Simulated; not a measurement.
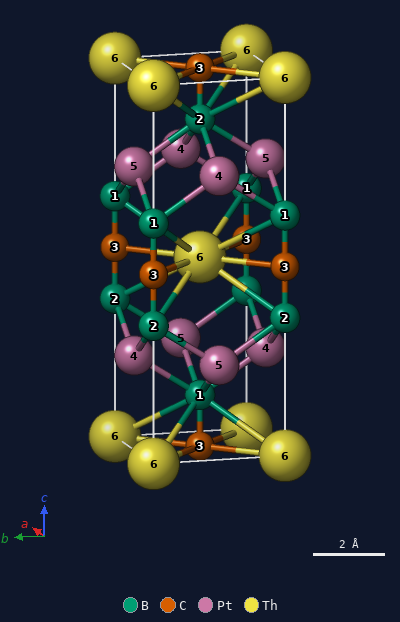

Figure 1. The starting structure (ball-and-stick view of the cell 2 times as large as that of the calculation, set on its symmetry axes, seen at an oblique angle; atoms are numbered from 1 in the order of the input).

## Geometry relaxation, with input and output: ThPt₂B₂C

The run: geometry relaxation of ThPt₂B₂C (I4/mmm, 6 atoms in the cell). Method and program: DFT PBE, scalar-relativistic, plane waves, PAW, no spin polarisation.

The structure derives from a Materials Project entry. It belongs to a series of runs on one base structure; here: volume 13.985 Å³/atom. Figures and captions count atoms from 1; the log counts them from 0 in places.

What the program printed
```
basis.fft_grid_basis auto: the FFT boxes are laid along the combinations [[1, 0, 1], [0, 1, 1], [0, 0, 1]] of the cell's own vectors, 3.904, 3.904 and 6.159 Å long. The dense box has 27×27×45 points. Along the cell's own vectors, as sized, it would have 45×45×45, 2.78 times as many. Of the 16 symmetry operations that the crystal satisfies within crystal.symmetry.tolerance (time reversal apart; of a slab, those that keep its plane) the dense box along the cell's own vectors carries 16, and the one as laid loses 12 of those. basis.fft_grid_basis: typed keeps the cell's own vectors: state it where this run's energies or levels are differenced outside the engine with another run's, or held beside a run that keeps those vectors.
Engine: dft, aarch64-unknown-linux-gnu
Pseudopotentials: kind: paw
Pseudopotential: B, paw, valence charge 3, recommended cutoff 420 eV (normal), B.paw
Pseudopotential: C, paw, valence charge 4, recommended cutoff 420 eV (normal), C.paw
Pseudopotential: Pt, paw, valence charge 18, recommended cutoff 420 eV (normal), Pt.paw
Pseudopotential: Th, paw, valence charge 12, recommended cutoff 420 eV (normal), Th.paw
Functional definition: PBE
  parameter kappa = 0.804
  parameter beta = 0.06672455060314922
  exchange = pbe_x(kappa = kappa, mu = beta*pi^2/3)
  correlation = pbe_c(beta = beta)
Crystal: 6 atoms, lattice volume = 83.910 Å³
Basis set: ecut = 420 eV, 1663 PW (Γ), FFT grids on a1+a3, a2+a3, a3, exchange–correlation on 54×54×90 points (8 copies of the dense FFT grid, shifted against one another)
Bands: 35, of which v1, the nominal top of the filled ones, is band 29 counted from 1 (28 counted from 0)
Symmetry: 16 space group operations
Space group: I4/mmm (ITA 139), of the structure as read, at distance tolerance 4.4e-5 Å
k-points: 30 of 216
Non-local potential: B, projectors of the file, l = 0: 2, l = 1: 2, l = 2: 1
Non-local potential: C, projectors of the file, l = 0: 2, l = 1: 2, l = 2: 1
Non-local potential: Pt, projectors of the file, l = 0: 3, l = 1: 2, l = 2: 2, l = 3: 1
Non-local potential: Th, projectors of the file, l = 0: 3, l = 1: 2, l = 2: 2, l = 3: 3
PAW form: soft (Blöchl's): semilocal exchange-correlation on the pseudo side does not see the compensation charge
PAW one-centre angular grid: B, 110 points (default); XC on 64 Gauss nodes
PAW one-centre angular grid: C, 110 points (default); XC on 64 Gauss nodes
PAW one-centre angular grid: Pt, 590 points (default); XC on 64 Gauss nodes
PAW one-centre angular grid: Th, 590 points (default); XC on 64 Gauss nodes
Initial density: superposition of atomic densities (neutral atoms: chi_scale 0, normalization atom), corrected by the library's trained network
Initial wavefunctions: pseudopotential atomic-orbital guess
Functional: x = pbe(κ = 0.804, μ = 0.2195149727645171), c = pbe(β = 0.06672455060314922)
SCF iter   1: F=—  HF=-38846.212780 eV  |F-HF|=—  |Δ(HF+E_count)|=         —  Δρ=4.66e-3  dr2=1.14e-2  ethr=1.77e-3  ⟨swp⟩=5.0  Hψ=3847  notcnv=0
preconditioner: auto → Kerker (q_TF=auto, 2.565 Å⁻¹)  [metal: Δε(μ)=0.003 eV  Ē_g=8.439 eV  σ=0.050 eV  W_gap=0.04  n_scr=32 (ndim 8)  ℏωp=25.6 eV  f_vac=0.000  D(μ)=3.81/eV (n_scr^D=32)]
SCF iter   2: F=—  HF=-38846.213665 eV  |F-HF|=—  |Δ(HF+E_count)|=   8.85e-4  Δρ=2.63e-3  dr2=3.82e-3  ethr=1.97e-5  ⟨swp⟩=2.0  Hψ=1739  notcnv=0  defer=5
SCF iter   3: F=—  HF=-38846.214052 eV  |F-HF|=—  |Δ(HF+E_count)|=   3.87e-4  Δρ=8.56e-4  dr2=7.13e-4  ethr=6.58e-6  ⟨swp⟩=2.2  Hψ=1465  notcnv=0  defer=5
SCF iter   4: F=—  HF=-38846.213965 eV  |F-HF|=—  |Δ(HF+E_count)|=   8.70e-5  Δρ=2.08e-4  dr2=2.96e-5  ethr=1.23e-6  ⟨swp⟩=2.0  Hψ=1407  notcnv=0  defer=5
SCF iter   5: F=—  HF=-38846.213969 eV  |F-HF|=—  |Δ(HF+E_count)|=   3.77e-6  Δρ=5.35e-5  dr2=3.05e-6  ethr=5.11e-8  ⟨swp⟩=2.1  Hψ=1491  notcnv=0  defer=6
SCF iter   6: F=—  HF=-38846.213969 eV  |F-HF|=—  |Δ(HF+E_count)|=   3.84e-8  Δρ=1.60e-5  dr2=3.50e-7  ethr=5.27e-9  ⟨swp⟩=2.8  Hψ=1588  notcnv=0  defer=6
SCF iter   7: F=-38846.213969 eV  HF=-38846.213969 eV  |F-HF|=8.16e-9  |Δ(HF+E_count)|=   1.96e-8  Δρ=4.10e-6  dr2=1.46e-8  ethr=1.72e-10  ⟨swp⟩=9.5  Hψ=4376  notcnv=0
SCF 1 converged in 7 iterations: F = -38846.213969 eV  dr2 = 1.46e-8
  greatest PAW one-centre occupation: 1.000 electrons in one spin orbital (limit 2), on the Pt atom at site 4 (counted from 0), in its partial waves of l = 0
relax step   1: F+E_penalty+E_count = -38846.21396864 eV  Δ(F+E_penalty+E_count) = +0.000e0 eV  max|allowed force component| = 3.309e-1 eV/Å  Δτ_max = 0.0000 Å  P = -7.892 GPa  Ω = 83.910 Å³  fix = [volume]  reactions: volume -7.892 GPa  (7 SCF iters, dr2 threshold 1.00e-7 eV, accepted)
Initial density: handed on by an earlier stage of this run
Initial wavefunctions: those handed on with the density
iter 1 solved again at ethr=2.17e-6 eV; its pass at ethr=3.10e-3 eV (dr2=1.26e-3 eV) is discarded
SCF iter   1: F=—  HF=-38846.217275 eV  |F-HF|=—  |Δ(HF+E_count)|=         —  Δρ=1.18e-3  dr2=1.26e-3  ethr=2.17e-6  ⟨swp⟩=1.1  Hψ=4204  notcnv=0
preconditioner: auto → Kerker (q_TF=auto, 2.565 Å⁻¹)  [metal: Δε(μ)=0.015 eV  Ē_g=8.463 eV  σ=0.050 eV  W_gap=0.17  n_scr=32 (ndim 8)  ℏωp=25.6 eV  f_vac=0.000  D(μ)=3.51/eV (n_scr^D=32)]
SCF iter   2: F=—  HF=-38846.217007 eV  |F-HF|=—  |Δ(HF+E_count)|=   2.68e-4  Δρ=5.07e-4  dr2=1.66e-4  ethr=2.17e-6  ⟨swp⟩=2.0  Hψ=1544  notcnv=0
SCF iter   3: F=—  HF=-38846.216970 eV  |F-HF|=—  |Δ(HF+E_count)|=   3.75e-5  Δρ=1.31e-4  dr2=9.96e-6  ethr=2.87e-7  ⟨swp⟩=2.0  Hψ=1551  notcnv=0
SCF iter   4: F=—  HF=-38846.216967 eV  |F-HF|=—  |Δ(HF+E_count)|=   2.96e-6  Δρ=2.09e-5  dr2=8.04e-7  ethr=1.72e-8  ⟨swp⟩=2.0  Hψ=1596  notcnv=0
SCF iter   5: F=-38846.216967 eV  HF=-38846.216967 eV  |F-HF|=5.68e-8  |Δ(HF+E_count)|=   7.43e-8  Δρ=1.06e-5  dr2=1.15e-7  ethr=1.03e-9  ⟨swp⟩=5.3  Hψ=3904  notcnv=0
SCF 2 converged in 5 iterations: F = -38846.216967 eV  dr2 = 1.15e-7
relax step   2: F+E_penalty+E_count = -38846.21696653 eV  Δ(F+E_penalty+E_count) = -2.998e-3 eV  max|allowed force component| = 1.706e-1 eV/Å  Δτ_max = 0.0059 Å  P = -8.033 GPa  Ω = 83.910 Å³  energy of the carried Pulay correction = -1.307e-17 eV  fix = [volume]  reactions: volume -8.033 GPa  (5 SCF iters, dr2 threshold 6.00e-7 eV, accepted)
iter 1 solved again at ethr=1.85e-6 eV; its pass at ethr=3.10e-3 eV (dr2=1.07e-3 eV) is discarded
SCF iter   1: F=—  HF=-38846.218429 eV  |F-HF|=—  |Δ(HF+E_count)|=         —  Δρ=1.17e-3  dr2=1.13e-3  ethr=1.85e-6  ⟨swp⟩=2.5  Hψ=4716  notcnv=0
preconditioner: auto → Kerker (q_TF=auto, 2.565 Å⁻¹)  [metal: Δε(μ)=0.019 eV  Ē_g=8.470 eV  σ=0.050 eV  W_gap=0.21  n_scr=32 (ndim 8)  ℏωp=25.6 eV  f_vac=0.000  D(μ)=3.30/eV (n_scr^D=32)]
SCF iter   2: F=—  HF=-38846.218178 eV  |F-HF|=—  |Δ(HF+E_count)|=   2.52e-4  Δρ=5.56e-4  dr2=1.97e-4  ethr=1.85e-6  ⟨swp⟩=2.0  Hψ=1555  notcnv=0
SCF iter   3: F=—  HF=-38846.218117 eV  |F-HF|=—  |Δ(HF+E_count)|=   6.04e-5  Δρ=1.29e-4  dr2=1.25e-5  ethr=3.39e-7  ⟨swp⟩=2.0  Hψ=1544  notcnv=0
SCF iter   4: F=—  HF=-38846.218114 eV  |F-HF|=—  |Δ(HF+E_count)|=   3.77e-6  Δρ=2.64e-5  dr2=6.60e-7  ethr=2.15e-8  ⟨swp⟩=2.0  Hψ=1551  notcnv=0
SCF iter   5: F=-38846.218113 eV  HF=-38846.218114 eV  |F-HF|=2.58e-7  |Δ(HF+E_count)|=   4.03e-8  Δρ=1.40e-5  dr2=3.29e-7  ethr=1.03e-9  ⟨swp⟩=5.6  Hψ=3934  notcnv=0
the search or the solves at the SCF's close seem to have found levels that the self-consistency loop had missed (the run counts 1). By its estimate they hold under 1e-12 electrons; where the run keeps them, the occupations were computed again with them
SCF 3 converged in 5 iterations: F = -38846.218113 eV  dr2 = 3.29e-7
relax step   3: F+E_penalty+E_count = -38846.21811334 eV  Δ(F+E_penalty+E_count) = -1.147e-3 eV  max|allowed force component| = 5.881e-3 eV/Å  Δτ_max = 0.0047 Å  P = -8.176 GPa  Ω = 83.910 Å³  energy of the carried Pulay correction = -3.920e-17 eV  fix = [volume]  reactions: volume -8.176 GPa  (5 SCF iters, dr2 threshold 6.00e-7 eV, accepted)
Initial wavefunctions: pseudopotential atomic-orbital guess (no wavefunctions were taken with the density)
iter 1 solved again at ethr=6.03e-8 eV; its pass at ethr=3.10e-3 eV (dr2=3.50e-5 eV) is discarded
SCF iter   1: F=—  HF=-38846.218073 eV  |F-HF|=—  |Δ(HF+E_count)|=         —  Δρ=1.48e-5  dr2=3.17e-7  ethr=6.03e-8  ⟨swp⟩=4.1  Hψ=6922  notcnv=0
preconditioner: auto → Kerker (q_TF=auto, 2.565 Å⁻¹)  [metal: Δε(μ)=0.023 eV  Ē_g=8.477 eV  σ=0.050 eV  W_gap=0.26  n_scr=32 (ndim 8)  ℏωp=25.6 eV  f_vac=0.000  D(μ)=3.43/eV (n_scr^D=32)]
SCF iter   2: F=—  HF=-38846.218079 eV  |F-HF|=—  |Δ(HF+E_count)|=   6.30e-6  Δρ=6.32e-6  dr2=4.19e-8  ethr=5.46e-10  ⟨swp⟩=2.0  Hψ=1839  notcnv=0
SCF iter   3: F=—  HF=-38846.218079 eV  |F-HF|=—  |Δ(HF+E_count)|=   1.51e-9  Δρ=3.70e-6  dr2=1.89e-8  ethr=7.22e-11  ⟨swp⟩=1.0  Hψ=1050  notcnv=0
SCF iter   4: F=-38846.218079 eV  HF=-38846.218079 eV  |F-HF|=3.64e-11  |Δ(HF+E_count)|=   1.32e-9  Δρ=5.97e-7  dr2=1.59e-10  ethr=6.62e-12  ⟨swp⟩=5.2  Hψ=4661  notcnv=0
SCF 4 converged in 4 iterations: F = -38846.218079 eV  dr2 = 1.59e-10
relax step   4: F+E_penalty+E_count = -38846.21807930 eV  Δ(F+E_penalty+E_count) = +3.404e-5 eV  max|allowed force component| = 5.973e-3 eV/Å  Δτ_max = 0.0000 Å  P = -8.173 GPa  Ω = 83.910 Å³  fix = [volume]  reactions: volume -8.173 GPa  stress off target by 1.03e-1 GPa on what of the cell is left free  SCF on the basis re-selected at this cell (its energy is not comparable with the rows above)  (4 SCF iters)
```

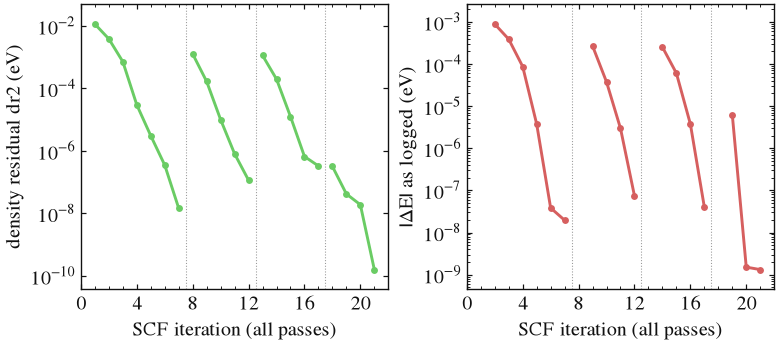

Figure 2. Convergence of the self-consistent field: density residual dr2 and size of the energy change against the SCF iteration. The dotted lines part the SCF passes of the relaxation: geometry steps, rejected trials and re-solves on a re-selected basis. The passes take 7, 5, 5 and 4 iterations.

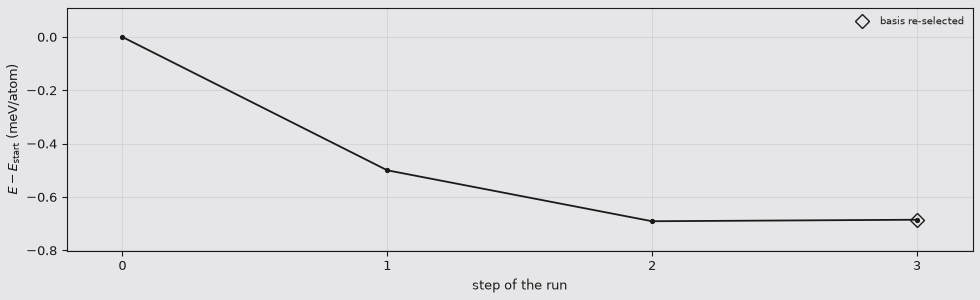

Figure 3. Progress of the relaxation, step by step (the first geometry is step 0 here and step 1 in the log). The largest moves relative to the cell, 0.011 Å, are those of B1 and B2. Pt and C and Th stay in place. Among the contacts that change: B1–C3 1.491 → 1.504 Å, B1–Pt4 2.324 → 2.318 Å, B1–Th6 3.137 → 3.142 Å. The space group stays I4/mmm (No. 139). After 2 geometry steps the energy has fallen by 0.7 meV per atom. Largest force component: 0.33 eV/Å at the start, 0.006 eV/Å at the end. The pressure goes from −7.89 to −8.17 GPa. A last SCF at the same geometry on a re-selected plane-wave basis shifts the energy by +0.0 meV per atom. (Atoms are counted from 1 in the order of the input.)

```
basis re-selected at this cell: Δ(F+E_penalty+E_count) = +3.404e-5 eV, ΔP = +0.003 GPa vs the last step (what re-selecting the basis moved, of the pressure what is left beyond the Pulay correction that the steps carried, after the strain that the cell walked since its last selection, with what the two solves' SCF thresholds leave and, on support functions, any second-order correction that the steps lacked; it is no measure of the basis error at this ecutwfc). This SCF's stress stands 1.03e-1 GPa from its target on what of the cell is left free (relax.cell.stress_tol is 4.00e-1 GPa) and its largest allowed force component is 5.97e-3 eV/Å (relax.f_tol is 4.00e-2 eV/Å): within both
SCF converged after 4 iterations
Free energy (F): -38846.218079 eV
Harris-Foulkes:  -38846.218079 eV  (|F-HF|=3.64e-11)
Internal energy: -38846.213793 eV  (E = F + TS)
E sigma→0 (E₀):  -38846.215936 eV
Entropy (-TS):   -0.004286 eV (-0.714 meV/atom)
Fermi energy:    17.225135 eV
--- Per-component energies (eV) ---
  E_band       = -388.727437
  E_kinetic    = 1680.784405
  E_local      = -5099.367813  (includes V_loc(G=0)·N_el)
  E_nonlocal   = 603.961571
  E_hartree    = 1989.602171
  E_xc         = -1024.689284
  E_vxc        = -919.076232  (∫ρ·V_xc dr)
  E_paw        = -31211.708682  (= ΣΔE_a)
  E_vpaw       = -634.234087  (= ΣTr[D̂ρ^β])
  E_aug_tail   = 0.000397  (compensation charges beyond the density's cutoff)
  E_ewald      = -5784.796558
  E_smearing   = -0.004286  (= −TS)
  E_closure    = -0.000000  (closes the sum)
  Σ components = -38846.218079   (vs F -38846.218079, Δ=0.00e0)
--- Forces (eV/Å), atoms counted from 1 ---
  atom   1  B     -0.00000000    -0.00000000     0.00597262
  atom   2  B      0.00000000    -0.00000000    -0.00597262
  atom   3  C      0.00000000     0.00000000    -0.00000000
  atom   4  Pt    -0.00000000     0.00000000     0.00000000
  atom   5  Pt    -0.00000000     0.00000000     0.00000000
  atom   6  Th     0.00000000     0.00000000     0.00000000
  max |Σ_I F_I| component: 4.34e-18 eV/Å
--- Stress (GPa, compression-positive) ---
       -8.121376       0.000000      -0.000000
        0.000000      -8.121376      -0.000000
        0.000000      -0.000000      -8.276397
  P = ⅓ Tr σ = -8.1730 GPa (-81.730 kbar)
--- Band table (eV; the first three rows and the last of 30) ---
  k-point 0: bands = ["-81.9176", "-81.8934", "-36.2840", "-36.2840", "-36.0565", "-36.0443", "-36.0443", "-36.0046", "-22.4062", "-0.4609", "-0.1726", "-0.1726", "3.8590", "7.5377", "8.0802", "10.5771", "11.0867", "11.4387", "11.4387", "12.9207", "13.9748", "13.9748", "14.0292", "15.0977", "15.0977", "15.6822", "15.9432", "15.9432", "15.9835", "17.1433", "17.1675", "19.2705", "19.5018", "19.5516", "19.8127"]
  k-point 1: bands = ["-81.9146", "-81.8964", "-36.2913", "-36.2191", "-36.1123", "-36.0499", "-36.0387", "-36.0110", "-22.3920", "-0.5042", "-0.4107", "-0.3312", "4.5320", "8.1128", "8.1214", "10.7644", "10.8080", "11.6093", "11.8552", "12.8446", "12.8501", "13.3954", "14.1445", "14.3860", "14.6789", "14.7767", "15.2713", "16.0336", "17.2346", "17.2464", "17.5079", "19.4573", "19.4836", "19.5611", "19.6468"]
  k-point 2: bands = ["-81.9085", "-81.9024", "-36.3058", "-36.2467", "-36.0880", "-36.0367", "-36.0275", "-36.0237", "-22.3638", "-0.7914", "-0.6316", "-0.3180", "4.6847", "8.1718", "9.3402", "10.6673", "10.9473", "11.7826", "12.3623", "12.6583", "12.7387", "13.0078", "13.0667", "14.3027", "14.8143", "14.9190", "15.1279", "15.2583", "16.1304", "17.6623", "18.6290", "19.0466", "19.0499", "19.4228", "19.6261"]
  k-point 29: bands = ["-81.9176", "-81.8934", "-36.2840", "-36.2840", "-36.0566", "-36.0443", "-36.0443", "-36.0046", "-22.4051", "-0.5639", "-0.1645", "-0.1645", "4.1027", "6.8713", "9.2619", "10.0839", "11.0886", "11.3604", "11.3604", "13.1667", "13.1667", "13.4477", "14.1896", "14.3757", "15.3751", "15.3751", "15.6829", "17.1433", "17.5842", "17.9675", "17.9675", "18.5928", "19.5128", "19.5782", "19.9608"]
--- Relaxed structure (3 steps of the walk, 3 accepted, 1 SCFs on fresh bases) ---
  F+E_penalty+E_count = -38846.21807930 eV   max|allowed force component| = 5.973e-3 eV/Å   (the final SCF, on the basis selected at the relaxed cell)
  cell:  # Å, volume = 83.9098 Å³
    - [-1.9503227201775741, 1.9503227201775741, 5.514925654893768]
    - [1.9503227201775741, -1.9503227201775741, 5.514925654893768]
    - [1.9503227201775741, 1.9503227201775741, -5.514925654893768]
  atoms:
    - { symbol: B, position: [0.6363603490883599, 0.6363603490883599, -1.6751883904234026e-34] }
    - { symbol: B, position: [0.36363965091164013, 0.36363965091164013, -1.3981567783576578e-34] }
    - { symbol: C, position: [0.49999999999999994, 0.49999999999999994, -1.8960859060094765e-35] }
    - { symbol: Pt, position: [0.25, 0.75, 0.5] }
    - { symbol: Pt, position: [0.75, 0.25, 0.5] }
    - { symbol: Th, position: [2.6255200096624327e-20, 2.6255200096624396e-20, 8.726687818613008e-35] }
```

Trajectory as extended XYZ (Å, eV, eV/Å), 4 frames, from step=1 to step=4
```
6
Lattice="-1.9519 1.9519 5.5060 1.9519 -1.9519 5.5060 1.9519 1.9519 -5.5060" Properties=species:S:1:pos:R:3:forces:R:3 step=1 energy=-38846.21397 pressure_GPa=-7.89
B     0.0000    0.0000    6.9970    0.0000   0.0000   0.3309
B     0.0000    0.0000    4.0150    0.0000   0.0000  -0.3309
C     0.0000    0.0000    5.5060    0.0000   0.0000   0.0000
Pt    1.9519    0.0000    2.7530    0.0000   0.0000   0.0000
Pt    0.0000    1.9519    2.7530    0.0000   0.0000   0.0000
Th    0.0000    0.0000    0.0000    0.0000   0.0000   0.0000
6
Lattice="-1.9518 1.9518 5.5063 1.9518 -1.9518 5.5063 1.9518 1.9518 -5.5063" Properties=species:S:1:pos:R:3:forces:R:3 step=2 energy=-38846.21697 pressure_GPa=-8.03
B     0.0000    0.0000    7.0033    0.0000   0.0000   0.1706
B     0.0000    0.0000    4.0093    0.0000   0.0000  -0.1706
C     0.0000    0.0000    5.5063    0.0000   0.0000   0.0000
Pt    1.9518    0.0000    2.7532    0.0000   0.0000   0.0000
Pt    0.0000    1.9518    2.7532    0.0000   0.0000   0.0000
Th    0.0000    0.0000    0.0000    0.0000   0.0000   0.0000
6
Lattice="-1.9503 1.9503 5.5149 1.9503 -1.9503 5.5149 1.9503 1.9503 -5.5149" Properties=species:S:1:pos:R:3:forces:R:3 step=3 energy=-38846.21811 pressure_GPa=-8.18
B     0.0000    0.0000    7.0190    0.0000   0.0000   0.0059
B     0.0000    0.0000    4.0109    0.0000   0.0000  -0.0059
C     0.0000    0.0000    5.5149    0.0000   0.0000   0.0000
Pt    1.9503    0.0000    2.7575    0.0000   0.0000   0.0000
Pt    0.0000    1.9503    2.7575    0.0000   0.0000   0.0000
Th    0.0000    0.0000    0.0000    0.0000   0.0000   0.0000
6
Lattice="-1.9503 1.9503 5.5149 1.9503 -1.9503 5.5149 1.9503 1.9503 -5.5149" Properties=species:S:1:pos:R:3:forces:R:3 step=4 energy=-38846.21808 pressure_GPa=-8.17
B     0.0000    0.0000    7.0190    0.0000   0.0000   0.0060
B     0.0000    0.0000    4.0109    0.0000   0.0000  -0.0060
C     0.0000    0.0000    5.5149    0.0000   0.0000   0.0000
Pt    1.9503    0.0000    2.7575    0.0000   0.0000   0.0000
Pt    0.0000    1.9503    2.7575    0.0000   0.0000   0.0000
Th    0.0000    0.0000    0.0000    0.0000   0.0000   0.0000
```

The run was set up as follows.

Input file
```yaml
crystal:
  lattice:
    - [-1.9519085775, 1.9519085775, 5.5059679276]
    - [1.9519085775, -1.9519085775, 5.5059679276]
    - [1.9519085775, 1.9519085775, -5.5059679276]
  atoms:
    - { symbol: B, position: [0.635397902, 0.635397902, 0.0] }
    - { symbol: B, position: [0.364602098, 0.364602098, 0.0] }
    - { symbol: C, position: [0.5, 0.5, 0.0] }
    - { symbol: Pt, position: [0.25, 0.75, 0.5] }
    - { symbol: Pt, position: [0.75, 0.25, 0.5] }
    - { symbol: Th, position: [0.0, 0.0, 0.0] }
basis:
  ecutwfc: 420
  ecutrho_ratio: 4
kpoints:
  mp_grid: { grid: [6, 6, 6] }
hamiltonian:
  xc: pbe
scf:
  occupations: { method: gaussian, width: 0.05 }
output:
  forces: true
  stress: true
  eigenvalues: true
relax:
  f_tol: 0.04
  max_steps: 40
  cell: { stress_tol: 0.4, fix: [volume] }
```

Launch command:
```bash
dft run input.yaml --threads 8 --pin off --max-ram 12288MiB --backend cpu --events-out ev --progress --plain --runs-dir out
```

Results in brief

- outcome: converged
- space group (tolerance 0.01 Å): I4/mmm (139)
- electrons treated: 58
- free energy: −38846.2181 eV
- Fermi energy: 17.225 eV
- gap on the k-point mesh: none (metallic)
- pressure: −8.17 GPa
- final volume: 83.91 Å³
- largest force (length of the vector) at the end: 0.006 eV/Å
- final cell: a = 6.166 Å, b = 6.166 Å, c = 6.166 Å, α = 143.12°, β = 143.12°, γ = 53.14°
- hardware: 8 threads of Arm Neoverse V1, 24 GiB of memory available, shared host
- wall time: 3.6 s (CPU time 24 s)
- peak memory: 0.57 GiB

Spin–orbit coupling is left out, which matters for Pt and Th. The cell is under a tension of 8.2 GPa at this level, so it is not at its equilibrium volume.
